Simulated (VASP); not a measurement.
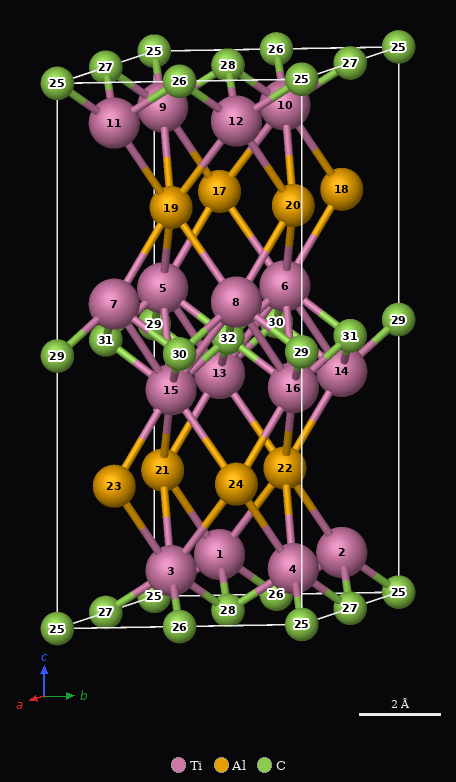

*The structure (ball-and-stick view of the cell of the calculation, seen slightly off an axis; atoms are numbered from 1 in the order of the input). An atom can appear more than once, as a periodic image.*

## Core levels calculation of Ti₂AlC (part 1 of 3)

System: Ti₂AlC (P6₃/mmc, 32 atoms in the cell).
Method: Kohn-Sham DFT of a periodic cell, PBEsol, VASP PAW PBE potentials, recommended, no spin polarisation (VASP 6.6.1).

The structure derives from a Materials Project entry.

INCAR:
```
PREC = Accurate ; ENCUT = 520
EDIFF = 1E-6 ; ISMEAR = 1
SIGMA = 0.1 ; LREAL = False
LASPH = True ; NELM = 100
ALGO = Normal ; ISIF = 2
LWAVE = False ; LCHARG = False
GGA = PS ; ICORELEVEL = 2
CLNT = 1 ; CLN = 2
CLL = 1 ; CLZ = 1
NELECT = 249.0 ; KPAR = 8
```

KPOINTS:
```
regular mesh
0
Gamma
  6 6 3
```

POSCAR:
```
Ti2AlC
1.0
    6.1148967510      0.0000000000      0.0000000000
   -3.0574483750      5.2956559280      0.0000000000
    0.0000000000      0.0000000000     13.6859801900
Ti Ti Al C
1 15 8 8
Direct
    0.1666666650      0.3333333350      0.0840131100
    0.1666666650      0.8333333350      0.0840131100
    0.6666666650      0.3333333350      0.0840131100
    0.6666666650      0.8333333350      0.0840131100
    0.3333333350      0.1666666650      0.5840131100
    0.3333333350      0.6666666650      0.5840131100
    0.8333333350      0.1666666650      0.5840131100
    0.8333333350      0.6666666650      0.5840131100
    0.3333333350      0.1666666650      0.9159868900
    0.3333333350      0.6666666650      0.9159868900
    0.8333333350      0.1666666650      0.9159868900
    0.8333333350      0.6666666650      0.9159868900
    0.1666666650      0.3333333350      0.4159868900
    0.1666666650      0.8333333350      0.4159868900
    0.6666666650      0.3333333350      0.4159868900
    0.6666666650      0.8333333350      0.4159868900
    0.1666666650      0.3333333350      0.7500000000
    0.1666666650      0.8333333350      0.7500000000
    0.6666666650      0.3333333350      0.7500000000
    0.6666666650      0.8333333350      0.7500000000
    0.3333333350      0.1666666650      0.2500000000
    0.3333333350      0.6666666650      0.2500000000
    0.8333333350      0.1666666650      0.2500000000
    0.8333333350      0.6666666650      0.2500000000
    0.0000000000      0.0000000000      0.0000000000
    0.0000000000      0.5000000000      0.0000000000
    0.5000000000      0.0000000000      0.0000000000
    0.5000000000      0.5000000000      0.0000000000
    0.0000000000      0.0000000000      0.5000000000
    0.0000000000      0.5000000000      0.5000000000
    0.5000000000      0.0000000000      0.5000000000
    0.5000000000      0.5000000000      0.5000000000
```

Command:
```bash
cat potpaw_PBE.64/Ti_sv/POTCAR potpaw_PBE.64/Ti_sv/POTCAR potpaw_PBE.64/Al/POTCAR potpaw_PBE.64/C/POTCAR > POTCAR
mpirun -np 8 vasp_std > vasp.out
```

OSZICAR:
```
N       E                     dE             d eps       ncg     rms          rms(c)
DAV:   1     0.331063513734E+04    0.33106E+04   -0.11712E+05  5066   0.193E+03
DAV:   2     0.376636871282E+02   -0.32730E+04   -0.31912E+04  5066   0.623E+02
DAV:   3    -0.519607292891E+03   -0.55727E+03   -0.53991E+03  7426   0.219E+02
DAV:   4    -0.597506837558E+03   -0.77900E+02   -0.77148E+02  7204   0.739E+01
DAV:   5    -0.605172270460E+03   -0.76654E+01   -0.76527E+01  7684   0.195E+01    0.773E+01
DAV:   6    -0.615576643378E+03   -0.10404E+02   -0.21520E+03  6668   0.154E+02    0.473E+01
DAV:   7    -0.591703066140E+03    0.23874E+02   -0.52425E+02  7647   0.735E+01    0.585E+01
DAV:   8    -0.534421232378E+03    0.57282E+02   -0.30339E+02  7516   0.510E+01    0.251E+01
DAV:   9    -0.531549477403E+03    0.28718E+01   -0.46925E+01  7460   0.127E+01    0.220E+01
DAV:  10    -0.525987204560E+03    0.55623E+01   -0.22123E+01  7276   0.187E+01    0.137E+01
DAV:  11    -0.525357266682E+03    0.62994E+00   -0.13168E+01  7324   0.156E+01    0.107E+01
DAV:  12    -0.524234181913E+03    0.11231E+01   -0.12387E+01  7284   0.115E+01    0.767E+00
DAV:  13    -0.524501306210E+03   -0.26712E+00   -0.80844E+00  7108   0.926E+00    0.705E+00
DAV:  14    -0.524436724880E+03    0.64581E-01   -0.67341E+00  7207   0.874E+00    0.969E+00
DAV:  15    -0.524198526812E+03    0.23820E+00   -0.89582E+00  6956   0.885E+00    0.533E+00
DAV:  16    -0.523891346312E+03    0.30718E+00   -0.42175E-01  7252   0.283E+00    0.275E+00
DAV:  17    -0.523895534804E+03   -0.41885E-02   -0.66287E-02  7036   0.132E+00    0.274E+00
DAV:  18    -0.523829853930E+03    0.65681E-01   -0.11380E-01  6804   0.139E+00    0.116E+00
DAV:  19    -0.523819310319E+03    0.10544E-01   -0.35250E-02  7108   0.949E-01    0.435E-01
DAV:  20    -0.523817836422E+03    0.14739E-02   -0.53904E-03  7716   0.348E-01    0.242E-01
DAV:  21    -0.523817707736E+03    0.12869E-03   -0.12174E-03  7132   0.173E-01    0.184E-01
DAV:  22    -0.523818045928E+03   -0.33819E-03   -0.55849E-04  6964   0.146E-01    0.261E-01
DAV:  23    -0.523817297536E+03    0.74839E-03   -0.24845E-03  6844   0.166E-01    0.290E-02
DAV:  24    -0.523817307136E+03   -0.96006E-05   -0.15419E-04  6516   0.427E-02    0.259E-02
DAV:  25    -0.523817306170E+03    0.96634E-06   -0.14724E-05  6284   0.120E-02    0.186E-02
DAV:  26    -0.523817309157E+03   -0.29868E-05   -0.98877E-06  5596   0.123E-02    0.229E-02
DAV:  27    -0.523817305532E+03    0.36251E-05   -0.31908E-05  5956   0.205E-02    0.984E-03
DAV:  28    -0.523817305129E+03    0.40299E-06   -0.29718E-06  4692   0.814E-03
   1 F= -.52381731E+03 E0= -.52381889E+03  d E =0.475003E-02
```

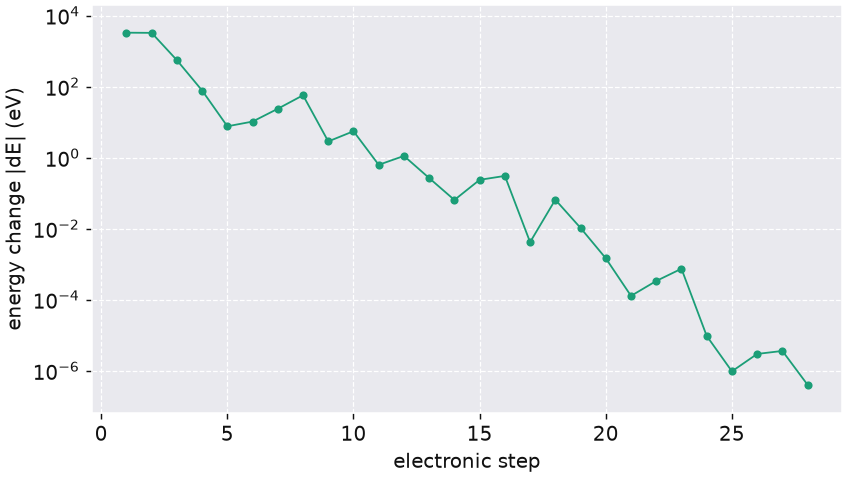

*Convergence of the self-consistent field: energy change |dE| against the electronic step.*

It takes 28 electronic steps. The density is held fixed in the first few steps, and dE rises again when its update begins.

Parts of OUTCAR:
```
PREC = Accurate
   ENCUT = 520
   EDIFF = 1E-6
   ISMEAR = 1
   LREAL = False
   LASPH = True
   NELM = 100
   ISIF = 2
   GGA = PS
   NELECT = 249.0

 ion  position               nearest neighbor table
   1  0.167  0.333  0.084-  26 2.11  25 2.11  28 2.11  22 2.88  23 2.88  21 2.88  10 2.90  11 2.90
                             9 2.90
   2  0.167  0.833  0.084-  25 2.11  26 2.11  27 2.11  21 2.88  24 2.88  22 2.88   9 2.90  12 2.90
                            10 2.90
   3  0.667  0.333  0.084-  28 2.11  27 2.11  26 2.11  24 2.88  21 2.88  23 2.88  12 2.90   9 2.90
                            11 2.90
   4  0.667  0.833  0.084-  27 2.11  28 2.11  25 2.11  23 2.88  22 2.88  24 2.88  11 2.90  10 2.90
                            12 2.90
   5  0.333  0.167  0.584-  31 2.11  32 2.11  29 2.11  18 2.88  19 2.88  17 2.88  14 2.90  15 2.90
                            13 2.90
   6  0.333  0.667  0.584-  32 2.11  31 2.11  30 2.11  17 2.88  20 2.88  18 2.88  13 2.90  16 2.90
                            14 2.90
   7  0.833  0.167  0.584-  29 2.11  30 2.11  31 2.11  20 2.88  17 2.88  19 2.88  16 2.90  13 2.90
                            15 2.90
   8  0.833  0.667  0.584-  30 2.11  29 2.11  32 2.11  19 2.88  18 2.88  20 2.88  15 2.90  14 2.90
                            16 2.90
   9  0.333  0.167  0.916-  27 2.11  28 2.11  25 2.11  18 2.88  19 2.88  17 2.88   2 2.90   3 2.90
                             1 2.90
  10  0.333  0.667  0.916-  28 2.11  27 2.11  26 2.11  17 2.88  20 2.88  18 2.88   1 2.90   4 2.90
                             2 2.90
  11  0.833  0.167  0.916-  25 2.11  26 2.11  27 2.11  20 2.88  17 2.88  19 2.88   4 2.90   1 2.90
                             3 2.90
  12  0.833  0.667  0.916-  26 2.11  25 2.11  28 2.11  19 2.88  18 2.88  20 2.88   3 2.90   2 2.90
                             4 2.90
  13  0.167  0.333  0.416-  30 2.11  29 2.11  32 2.11  22 2.88  23 2.88  21 2.88   6 2.90   7 2.90
                             5 2.90
  14  0.167  0.833  0.416-  29 2.11  30 2.11  31 2.11  21 2.88  24 2.88  22 2.88   5 2.90   8 2.90
                             6 2.90
  15  0.667  0.333  0.416-  32 2.11  31 2.11  30 2.11  24 2.88  21 2.88  23 2.88   8 2.90   5 2.90
                             7 2.90
  16  0.667  0.833  0.416-  31 2.11  32 2.11  29 2.11  23 2.88  22 2.88  24 2.88   7 2.90   6 2.90
                             8 2.90
  17  0.167  0.333  0.750-   6 2.88  10 2.88   7 2.88  11 2.88   5 2.88   9 2.88  18 3.06  18 3.06
                            19 3.06  19 3.06  20 3.06  20 3.06
  18  0.167  0.833  0.750-   5 2.88   9 2.88   8 2.88  12 2.88  10 2.88   6 2.88  17 3.06  17 3.06
                            20 3.06  20 3.06  19 3.06  19 3.06
  19  0.667  0.333  0.750-   8 2.88  12 2.88   9 2.88   5 2.88  11 2.88   7 2.88  20 3.06  20 3.06
                            17 3.06  17 3.06  18 3.06  18 3.06
  20  0.667  0.833  0.750-   7 2.88  11 2.88  10 2.88   6 2.88   8 2.88  12 2.88  19 3.06  19 3.06
                            18 3.06  18 3.06  17 3.06  17 3.06
  21  0.333  0.167  0.250-   2 2.88  14 2.88   3 2.88  15 2.88   1 2.88  13 2.88  22 3.06  22 3.06
                            23 3.06  23 3.06  24 3.06  24 3.06
  22  0.333  0.667  0.250-   1 2.88  13 2.88   4 2.88  16 2.88  14 2.88   2 2.88  21 3.06  21 3.06
                            24 3.06  24 3.06  23 3.06  23 3.06
  23  0.833  0.167  0.250-   4 2.88  16 2.88  13 2.88   1 2.88  15 2.88   3 2.88  24 3.06  24 3.06
                            21 3.06  21 3.06  22 3.06  22 3.06
  24  0.833  0.667  0.250-   3 2.88  15 2.88  14 2.88   2 2.88   4 2.88  16 2.88  23 3.06  23 3.06
                            22 3.06  22 3.06  21 3.06  21 3.06
  25  0.000  0.000  0.000-   2 2.11  11 2.11   1 2.11  12 2.11   4 2.11   9 2.11
  26  0.000  0.500  0.000-   1 2.11  12 2.11  11 2.11   2 2.11   3 2.11  10 2.11
  27  0.500  0.000  0.000-   4 2.11   9 2.11   3 2.11  10 2.11   2 2.11  11 2.11
  28  0.500  0.500  0.000-   3 2.11  10 2.11   9 2.11   4 2.11   1 2.11  12 2.11
  29  0.000  0.000  0.500-   7 2.11  14 2.11  13 2.11   8 2.11   5 2.11  16 2.11
  30  0.000  0.500  0.500-   8 2.11  13 2.11   7 2.11  14 2.11   6 2.11  15 2.11
  31  0.500  0.000  0.500-   5 2.11  16 2.11  15 2.11   6 2.11   7 2.11  14 2.11
  32  0.500  0.500  0.500-   6 2.11  15 2.11   5 2.11  16 2.11   8 2.11  13 2.11

  LATTYP: Found a hexagonal cell.
 ALAT       =     6.1148967510
 C/A-ratio  =     2.2381375757

  Lattice vectors:

 A1 = (   6.1148967510,   0.0000000000,   0.0000000000)
 A2 = (  -3.0574483750,   5.2956559280,   0.0000000000)
 A3 = (   0.0000000000,   0.0000000000,  13.6859801900)

Analysis of symmetry for initial positions (statically):
=====================================================================
 Subroutine PRICEL returns:
 Original cell was already a primitive cell.

 Routine SETGRP: Setting up the symmetry group for a
 hexagonal supercell.

 Subroutine GETGRP returns: Found  6 space group operations
 (whereof  2 operations were pure point group operations)
 out of a pool of 24 trial point group operations.

The static configuration has the point symmetry C_1h.
 The point group associated with its full space group is C_3v.

Analysis of symmetry for dynamics (positions and initial velocities):
=====================================================================
 Subroutine PRICEL returns:
 Original cell was already a primitive cell.

 Routine SETGRP: Setting up the symmetry group for a
 hexagonal supercell.

 Subroutine GETGRP returns: Found  6 space group operations
 (whereof  2 operations were pure point group operations)
 out of a pool of 24 trial point group operations.

The dynamic configuration has the point symmetry C_1h.
 The point group associated with its full space group is C_3v.

 Subroutine INISYM returns: Found  6 space group operations
 (whereof  2 operations are pure point group operations),
 and found     1 'primitive' translations

----------------------------------------------------------------------------------------

                                     Primitive cell

  volume of cell :     443.1847

  direct lattice vectors                    reciprocal lattice vectors
     6.114896751  0.000000000  0.000000000     0.163535059  0.094417010  0.000000000
    -3.057448375  5.295655928  0.000000000     0.000000000  0.188834020  0.000000000
     0.000000000  0.000000000 13.685980190     0.000000000  0.000000000  0.073067474

  length of vectors
     6.114896751  6.114896751 13.685980190     0.188834020  0.188834020  0.073067474

  position of ions in fractional coordinates (direct lattice)
     0.166666665  0.333333335  0.084013110
     0.166666665  0.833333335  0.084013110
     0.666666665  0.333333335  0.084013110
     0.666666665  0.833333335  0.084013110
     0.333333335  0.166666665  0.584013110
     0.333333335  0.666666665  0.584013110
     0.833333335  0.166666665  0.584013110
     0.833333335  0.666666665  0.584013110
     0.333333335  0.166666665  0.915986890
     0.333333335  0.666666665  0.915986890
     0.833333335  0.166666665  0.915986890
     0.833333335  0.666666665  0.915986890
     0.166666665  0.333333335  0.415986890
     0.166666665  0.833333335  0.415986890
     0.666666665  0.333333335  0.415986890
     0.666666665  0.833333335  0.415986890
     0.166666665  0.333333335  0.750000000
     0.166666665  0.833333335  0.750000000
     0.666666665  0.333333335  0.750000000
     0.666666665  0.833333335  0.750000000
     0.333333335  0.166666665  0.250000000
     0.333333335  0.666666665  0.250000000
     0.833333335  0.166666665  0.250000000
     0.833333335  0.666666665  0.250000000
     0.000000000  0.000000000  0.000000000
     1.000000000  0.500000000  0.000000000
     0.500000000  0.000000000  0.000000000
     0.500000000  0.500000000  0.000000000
     0.000000000  0.000000000  0.500000000
     1.000000000  0.500000000  0.500000000
     0.500000000  0.000000000  0.500000000
     0.500000000  0.500000000  0.500000000

  ion indices of the primitive-cell ions
   primitive index   ion index
                 1           1
                 2           2
                 3           3
                 4           4
                 5           5
                 6           6
                 7           7
                 8           8
                 9           9
                10          10
                11          11
                12          12
                13          13
                14          14
                15          15
                16          16
                17          17
                18          18
                19          19
                20          20
                21          21
                22          22
                23          23
                24          24
                25          25
                26          26
                27          27
                28          28
                29          29
                30          30
                31          31
                32          32

----------------------------------------------------------------------------------------

 KPOINTS: regular mesh

Automatic generation of k-mesh.
 Grid dimensions read from file:
 generate k-points for:    6    6    3

 Generating k-lattice:

  Cartesian coordinates                     Fractional coordinates (reciprocal lattice)
     0.027255843  0.015736168  0.000000000     0.166666667 -0.000000000  0.000000000
     0.000000000  0.031472337  0.000000000     0.000000000  0.166666667  0.000000000
     0.000000000  0.000000000  0.024355825     0.000000000  0.000000000  0.333333333

  Length of vectors
     0.031472337  0.031472337  0.024355825

  Shift w.r.t. Gamma in fractional coordinates (k-lattice)
     0.000000000  0.000000000  0.000000000

 Subroutine IBZKPT returns following result:
 ===========================================

 Found     17 irreducible k-points:

 Following reciprocal coordinates:
            Coordinates               Weight
  0.000000  0.000000  0.000000      1.000000
  0.166667  0.000000  0.000000      6.000000
  0.333333 -0.000000  0.000000      6.000000
  0.500000 -0.000000  0.000000      3.000000
  0.166667  0.166667  0.000000      6.000000
  0.333333  0.166667  0.000000     12.000000
  0.333333  0.333333  0.000000      2.000000
  0.000000  0.000000  0.333333      2.000000
  0.166667  0.000000  0.333333      6.000000
  0.000000  0.166667  0.333333      6.000000
  0.333333 -0.000000  0.333333      6.000000
  0.000000  0.333333  0.333333      6.000000
  0.500000 -0.000000  0.333333      6.000000
  0.166667  0.166667  0.333333     12.000000
  0.333333  0.166667  0.333333     12.000000
 -0.166667  0.500000  0.333333     12.000000
  0.333333  0.333333  0.333333      4.000000
   k-points           NKPTS =     17   k-points in BZ     NKDIM =     17   number of bands    NBANDS=    149
   number of dos      NEDOS =    301   number of ions     NIONS =     32
   total plane-waves  NPLWV = 248832
   dimension x,y,z NGX =    48 NGY =   48 NGZ =  108
   dimension x,y,z NGXF=    96 NGYF=   96 NGZF=  216
   ions per type =               1  15   8   8
   NGX,Y,Z   is equivalent  to a cutoff of  13.05, 13.05, 13.12 a.u.
   NGXF,Y,Z  is equivalent  to a cutoff of  26.10, 26.10, 26.24 a.u.
 SYSTEM =  unknown system
   PREC   = accura    normal or accurate (medium, high low for compatibility)
   ISTART =      0    job   : 0-new  1-cont  2-samecut
   ICHARG =      2    charge: 1-file 2-atom 10-const
   ISPIN  =      1    spin polarized calculation?
   LNONCOLLINEAR =      F non collinear calculations
   LSORBIT =      F    spin-orbit coupling
   LASPH  =      T    aspherical Exc in radial PAW
   ENCUT  =  520.0 eV  38.22 Ry    6.18 a.u.  11.37 11.37 25.45*2*pi/ulx,y,z
   NELM   =    100;   NELMIN=  2; NELMDL= -5     # of ELM steps
   EDIFF  = 0.1E-05   stopping-criterion for ELM
   LREAL  =      F    real-space projection
   EDIFFG = 0.1E-04   stopping-criterion for IOM
   NSW    =      0    number of steps for IOM
   IBRION =     -1    ionic relax: 0-MD 1-quasi-New 2-CG
   NFREE  =      0    steps in history (QN), initial steepest desc. (CG)
   ISIF   =      2    stress and relaxation
   ISYM   =      2    0-nonsym 1-usesym 2-fastsym
   POTIM  = 0.5000    time-step for ionic-motion
   TEBEG  =    0.0;   TEEND  =   0.0 temperature during run
   PSTRESS=    0.0 pullay stress
   NELECT =     249.0000    total number of electrons
   NUPDOWN=      -1.0000    fix difference up-down
   EMIN   =  10.00;   EMAX   =-10.00  energy-range for DOS
   EFERMI =   0.00;   METHOD = LEGACY
   ISMEAR =     1;   SIGMA  =   0.10  broadening in eV -4-tet -1-fermi 0-gaus
   EFERMI_NEDOS =   21; number of points for ismear=-14 and -15
   IALGO  =     38    algorithm
   IMIX   =      4    mixing-type and parameters
     AMIX     =   0.40;   BMIX     =  1.00
     AMIX_MAG =   1.60;   BMIX_MAG =  1.00
  volume/ion in A,a.u.               =      13.85        93.46
  Fermi-wavevector in a.u.,A,eV,Ry     =   1.350868  2.552771 24.828526  1.824845
  Thomas-Fermi vector in A             =   2.478337
   LORBIT       =      0    0 simple, 1 ext, 2 COOP (PROOUT), +10 PAW based schemes
   GGA     = PS    functional components
   LHFCALC =     F    Hartree Fock is set to
   AEXX    =    0.0000 exact exchange contribution
   IVDW    =     0    specifies the selected vdW correction
   LEPSILON=     F    determine dielectric tensor
   LRPA    =     F    only Hartree local field effects (RPA)
 non-spin polarized calculation
 Methfessel and Paxton  Order N= 1 SIGMA  =   0.10
  energy-cutoff  :      520.00
  volume of cell :      443.18
 maximum number of plane-waves:     11958
 NGX is ok and might be reduce to    48
   NGX = 23   NGY = 23   NGZ = 51

 number of electron     248.9999958 magnetization
```

The VASP run behind this (32 atoms in its input) needed 9.8 min of wall time on 8 MPI ranks of Intel Xeon 6975P-C (Granite Rapids). The host was shared with other jobs, which can slow a run.
